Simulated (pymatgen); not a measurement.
# What a change of the lattice constants does to the lines of Cr₃B₄

Cr₃B₄, orthorhombic, space group Immm (No. 71), with a = 2.952 Å, b = 2.986 Å and c = 13.020 Å. Kinematic patterns for Co Kα radiation (1.7903 Å), computed for this cell and for copies with all axes scaled by −1.0 % and +0.5 %.

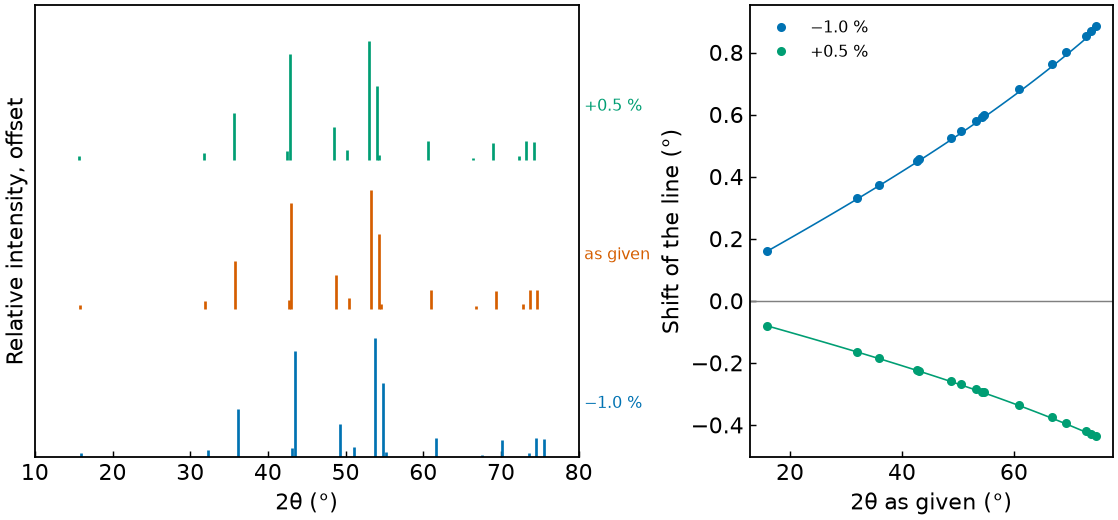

When every axis shrinks by 1.0 %, (002) at 15.81° moves by 0.16° and (200) at 74.67° by 0.89°. Differentiating Bragg's law gives Δ(2θ) = −2 tan θ · Δd/d (the curves on the right), so the same strain shifts lines at high angles most. That's why lattice constants are best taken from them.

Run times and hardware (pymatgen, X-ray powder pattern, Cr3B4): 3 runs, 1.5 to 1.6 s each, on 1 thread of Arm Neoverse V1, shared host.
